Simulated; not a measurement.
## Run report: C₂H₆BClS, single-point calculation

The run: single-point calculation of C₂H₆BClS, SMILES CCB(S)Cl. Method and program: RKS B97M-V/def2-TZVPP.

The geometry was changed on purpose from one at this level: PBE0-D4/def2-TZVP. Figures and captions count atoms from 1; the log counts them from 0 in places.

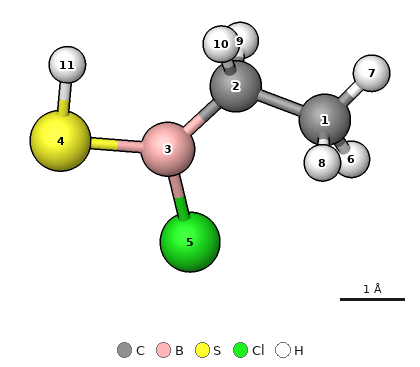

Fig. 1: The structure (ball-and-stick view, seen at a tilt; atoms are numbered from 1 in the order of the input).

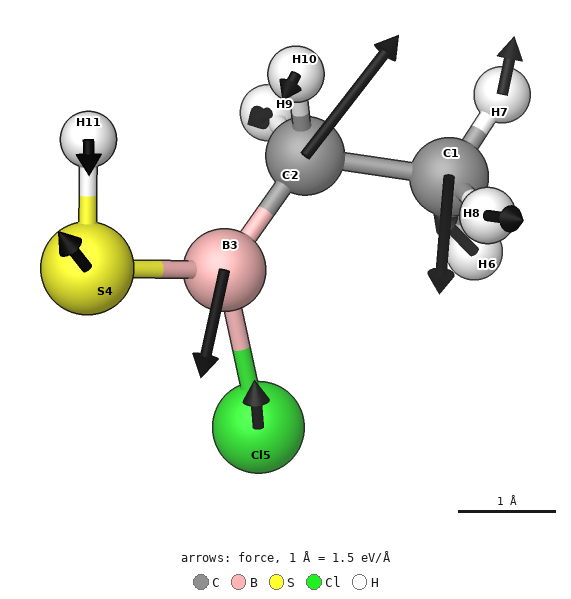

Fig. 2: Forces on the atoms as black arrows (ball-and-stick view, seen at a tilt; atoms are numbered from 1 in the order of the input). The largest act on C2 (2.45 eV/Å); C1 (2.10 eV/Å); B3 (1.76 eV/Å); H6 (1.06 eV/Å), among others. The geometry is not a stationary point of this energy.

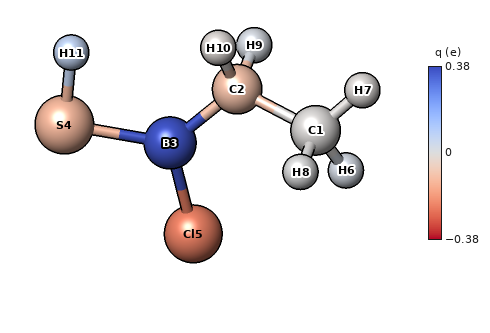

Fig. 3: Mulliken charges, as the colour of each atom (ball-and-stick view, seen at a tilt; atoms are numbered from 1 in the order of the input). By element: C −0.10 to 0.00, B +0.36, S −0.12, Cl −0.23 and H −0.01 to +0.07 e.

These pictures come from the run below.

### The input
```yaml
crystal:
  periodic: [false, false, false]
  atoms:
    - {symbol: C, position_ang: [-1.010559, -0.313909, -1.044494]}
    - {symbol: C, position_ang: [0.080370, -0.483905, 0.011277]}
    - {symbol: B, position_ang: [0.811158, 0.746617, 0.466352]}
    - {symbol: S, position_ang: [1.440349, 1.035417, 2.089561]}
    - {symbol: Cl, position_ang: [1.202266, 2.081811, -0.699510]}
    - {symbol: H, position_ang: [-0.675566, 0.185874, -1.989837]}
    - {symbol: H, position_ang: [-1.476876, -1.210185, -1.366909]}
    - {symbol: H, position_ang: [-1.740254, 0.358232, -0.666208]}
    - {symbol: H, position_ang: [0.794161, -1.205147, -0.377471]}
    - {symbol: H, position_ang: [-0.367878, -1.070493, 0.824224]}
    - {symbol: H, position_ang: [1.040820, -0.155328, 2.622095]}
basis:
  gaussian: {orbitals: def2-TZVPP}
hamiltonian: {xc: {name: B97M-V}}
output: {forces: true}
```

Run as:
```bash
dft run in.yaml --threads 4 --pin off --events-out ev --progress --plain --max-ram 10444MiB
```

### What the program printed
```
Functional definition: B97M-V
  name "B97M-V"
  cite "Mardirossian & Head-Gordon, J. Chem. Phys. 142, 074111 (2015) doi:10.1063/1.4907719"
  cite "Becke, J. Chem. Phys. 107, 8554 (1997) doi:10.1063/1.475007"
  cite "Vydrov & Van Voorhis, J. Chem. Phys. 133, 244103 (2010) doi:10.1063/1.3521275"
  # Of w^i u^j: cxij and so on, Table III.
  parameter cx00 = 1.000
  parameter cx01 = 1.308
  parameter cx02 = 1.901
  parameter cx10 = 0.416
  parameter cx11 = 3.070
  parameter css00 = 1.000
  parameter css02 = -1.855
  parameter css10 = -5.668
  parameter css32 = -20.497
  parameter css42 = -20.364
  parameter cos00 = 1.000
  parameter cos01 = 1.573
  parameter cos03 = -6.298
  parameter cos10 = 2.535
  parameter cos32 = -6.427
  parameter b = 6.0
  parameter c = 0.01
  gx(w, u) = cx00 + cx01*u + cx02*u^2 + (cx10 + cx11*u)*w
  gss(w, u) = css00 + css02*u^2 + css10*w + (css32*w^3 + css42*w^4)*u^2
  gos(w, u) = cos00 + cos01*u + cos03*u^3 + cos10*w + cos32*w^3*u^2
  exchange = spin_sum(e_x_unif_s*gx(b97_w, b97_u_x))
  correlation = spin_sum(e_c_pw_mod_same_spin*gss(b97_w, b97_u_same))
      + integral(e_c_pw_mod_opposite_spin*gos(b97_w_opposite, b97_u_opposite)) + vv10(b, c)
1461 factors; their error is unknown
mean field evaluation 1: about -26194.3636 eV, gradient 6.4e1 eV
mean field evaluation 2: about -26178.3445 eV, gradient 9.8e1 eV
mean field evaluation 4: about -26204.5354 eV, gradient 7.6e0 eV
mean field evaluation 8: about -26204.6806 eV, gradient 2.9e-1 eV
mean field evaluation 16: about -26204.6464 eV, gradient 1.0e-2 eV
mean field -26204.64641536 eV, -963.0029936171 hartree, gradient 6.3e-5 eV, S^2 0.000000; 0 other end points of the search recorded, 0 dependent functions left out
the calculation of the forces begins
reference -26204.64647514 eV, -963.0029958142 hartree; 28, 28 occupied and 233, 233 virtual orbitals, 1461 factors
Total energy: -26204.64647514 eV, -963.0029958142 hartree
Atom 0 at    -1.010559    -0.313909    -1.044494 Å, force     1.009189     1.421027    -1.173046 eV/Å
Atom 1 at     0.080370    -0.483905     0.011277 Å, force    -1.298225    -1.937992    -0.755631 eV/Å
Atom 2 at     0.811158     0.746617     0.466352 Å, force     0.785965     1.510964    -0.452440 eV/Å
Atom 3 at     1.440349     1.035417     2.089561 Å, force     0.057857    -0.435460     0.719449 eV/Å
Atom 4 at     1.202266     2.081811    -0.699510 Å, force    -0.262610    -0.606364     0.479197 eV/Å
Atom 5 at    -0.675566     0.185874    -1.989837 Å, force     0.130848    -0.463610     0.949035 eV/Å
Atom 6 at    -1.476876    -1.210185    -1.366909 Å, force    -0.326775    -0.873040     0.115455 eV/Å
Atom 7 at    -1.740254     0.358232    -0.666208 Å, force    -0.889157     0.349528     0.309418 eV/Å
Atom 8 at     0.794161    -1.205147    -0.377471 Å, force     0.495456     0.058441    -0.140428 eV/Å
Atom 9 at    -0.367878    -1.070493     0.824224 Å, force     0.172599     0.442437     0.136062 eV/Å
Atom 10 at     1.040820    -0.155328     2.622095 Å, force     0.124853     0.534069    -0.187069 eV/Å
Dipole moment:    -0.181339    -0.448314     0.135490 e Å
```

### Summary

- outcome: converged
- total energy: −26204.6465 eV
- SCF solution under orbital rotations: stable
- largest force (length of the vector): 2.452 eV/Å
- dipole moment: 2.41 D
- hardware: 4 threads of Arm Neoverse V1, 23 GiB of memory available, shared host
- wall time: 11 s (CPU time 42 s)
- peak memory: 0.45 GiB
